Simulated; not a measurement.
# CH$_{6}$O$_{2}$SSi: single-point calculation

The run: single-point calculation of CH$_{6}$O$_{2}$SSi. Method and program: RKS PBE0-D4/def2-TZVPP.

The geometry is the reactant side of a reaction. The reaction was set up to form O5–H6 and H1–O7 and to break H1–Si2 and H6–O7 (atoms counted from 1 in the order of the input); sticks are drawn by distance alone. The geometry comes from this level: PBE0-D4/def2-TZVP.

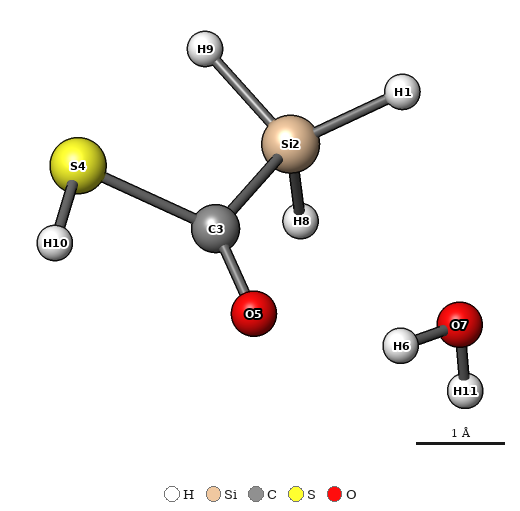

The structure (ball-and-stick view, seen at a tilt; atoms are numbered from 1 in the order of the input). Bond lengths as drawn: C–O 1.21 Å, C–S 1.78 Å, C–Si 1.94 Å, H–O 0.96 to 0.97 Å, H–S 1.35 Å and H–Si 1.48 to 1.49 Å.

### Key numbers

```json
{"quantity": "outcome", "value": "converged"}
{"quantity": "total energy", "value": "−23931.8954 eV"}
{"quantity": "mean-field energy", "value": "−23931.6877 eV"}
{"quantity": "dispersion energy", "value": "−0.2077 eV"}
{"quantity": "SCF solution under orbital rotations", "value": "stable"}
{"quantity": "HOMO", "value": "−7.60 eV"}
{"quantity": "LUMO", "value": "−1.67 eV"}
{"quantity": "hardware", "value": "8 threads of AMD EPYC, 31 GiB of memory available, shared host"}
{"quantity": "wall time", "value": "0.75 s (CPU time 4.6 s)"}
{"quantity": "peak memory", "value": "0.72 GiB"}
```

### Input
```yaml
crystal:
  periodic: [false, false, false]
  atoms:
    - {symbol: H, position_ang: [1.339399, 1.378852, 0.836618]}
    - {symbol: Si, position_ang: [0.682540, 0.991718, -0.427172]}
    - {symbol: C, position_ang: [-0.995560, 0.077340, -0.069151]}
    - {symbol: S, position_ang: [-2.386939, 0.978538, -0.706144]}
    - {symbol: O, position_ang: [-1.129745, -0.974607, 0.510657]}
    - {symbol: H, position_ang: [0.574534, -1.525049, 1.037797]}
    - {symbol: O, position_ang: [1.528561, -1.344348, 1.041707]}
    - {symbol: H, position_ang: [1.518316, 0.176366, -1.334090]}
    - {symbol: H, position_ang: [0.246050, 2.216454, -1.153920]}
    - {symbol: H, position_ang: [-3.307301, 0.088656, -0.286983]}
    - {symbol: H, position_ang: [1.930342, -2.064020, 0.550682]}
basis:
  gaussian: {orbitals: def2-TZVPP}
hamiltonian: {xc: pbe0, dispersion: d4}
output: {orbitals: {seedname: orbitals}}
```

Command:
```bash
dft run in.yaml --threads 8 --pin off --events-out ev --progress --plain --max-ram 19148MiB
```

### Log
```
Functional definition: PBE0
  name "PBE0"
  cite "Adamo & Barone, J. Chem. Phys. 110, 6158 (1999) doi:10.1063/1.478522"
  cite "Perdew, Burke & Ernzerhof, Phys. Rev. Lett. 77, 3865 (1996) doi:10.1103/PhysRevLett.77.3865"
  parent pbe
  parameter a = 0.25
  parameter kappa = 0.804
  parameter beta = 0.06672455060314922
  exchange = (1 - a)*pbe_x(kappa = kappa, mu = beta*pi^2/3) + a*exact_x
  correlation = pbe_c(beta = beta)
1442 factors; their error is unknown
mean field evaluation 1: about -23923.8299 eV, gradient 6.7e1 eV
mean field evaluation 2: about -23902.1779 eV, gradient 1.2e2 eV
mean field evaluation 4: about -23931.4748 eV, gradient 1.0e1 eV
mean field evaluation 8: about -23931.6482 eV, gradient 1.3e-1 eV
mean field evaluation 16: about -23931.6877 eV, gradient 3.0e-4 eV
mean field -23931.68767023 eV, -879.4733004005 hartree, gradient 4.8e-5 eV, S^2 0.000000; 0 other end points of the search recorded, 0 dependent functions left out
reference -23931.68770206 eV, -879.4733015701 hartree; 29, 29 occupied and 232, 232 virtual orbitals, 1442 factors
Total energy: -23931.89539962 eV, -879.4809343146 hartree
```

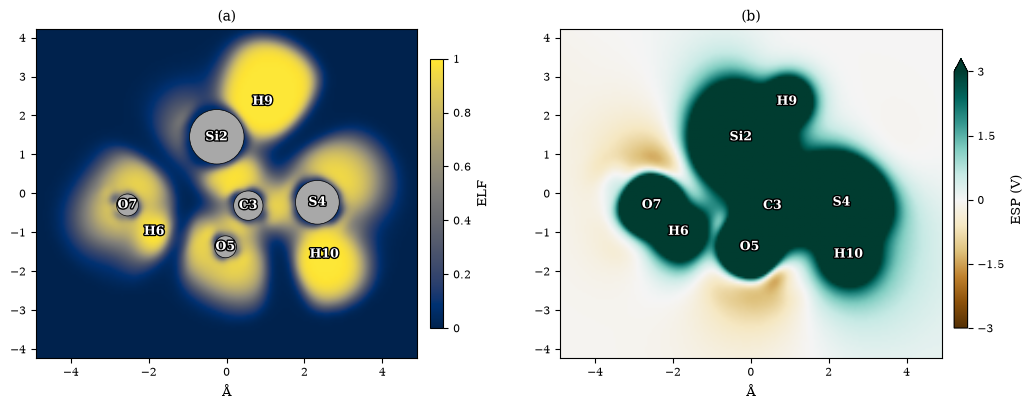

(a) electron localisation function; (b) molecular electrostatic potential on the plane of atoms Si2, C3 and O5. Grey discs, where drawn, cover atomic cores. The section cuts through Si, C, S, O and H sites. O5···H6 (1.87 Å): the ELF is only about 0.10 between them; a closed-shell contact with the geometry of a hydrogen bond. C–O (1.21 Å): the ELF peaks at about 0.90 between the atoms (a multiple bond by its length, whose ELF region spreads away from the axis). C–S (1.78 Å): the ELF peaks at about 0.90 between the atoms (a shared electron pair). C–Si (1.94 Å): the ELF peaks at about 1 between the atoms, which marks localised, shared-pair bonding.

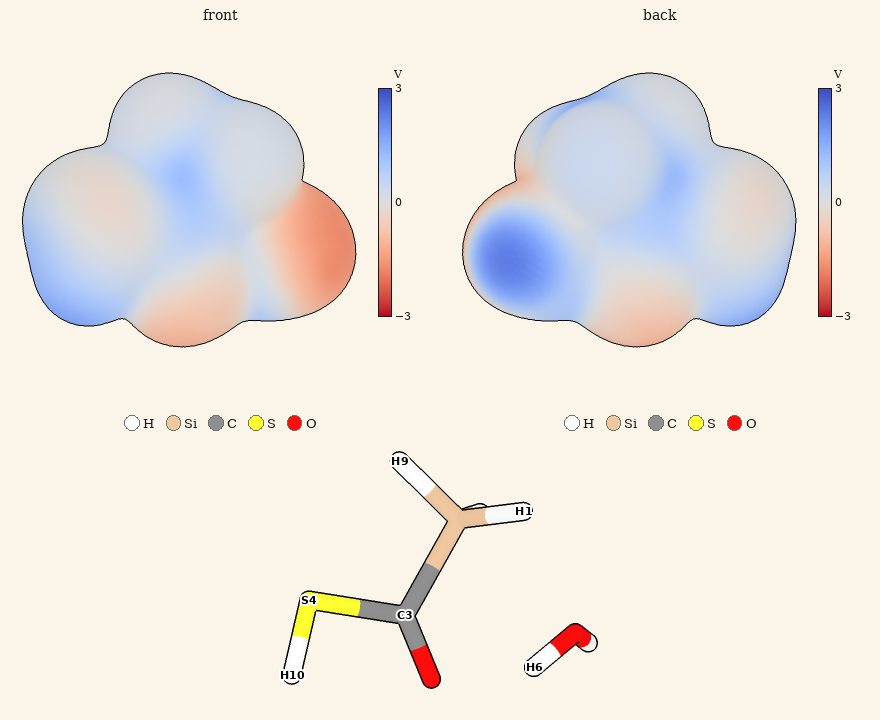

The electrostatic potential painted on the density surface at 0.002 e/bohr³, seen at a tilt and from behind; red is negative and blue positive. The bare structure is drawn below in the same view. A positive charge is drawn to the negative regions and a negative charge to the positive ones.

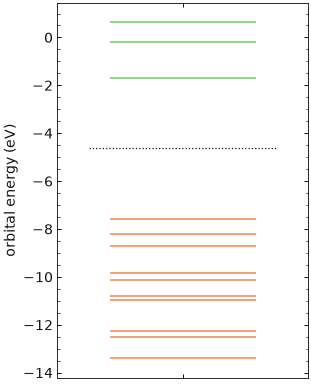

Orbital energies near the frontier; the dotted line parts filled from empty levels, and levels within 0.02 eV of each other stand side by side. Highest filled −7.60 eV, lowest empty −1.67 eV, 5.93 eV apart.
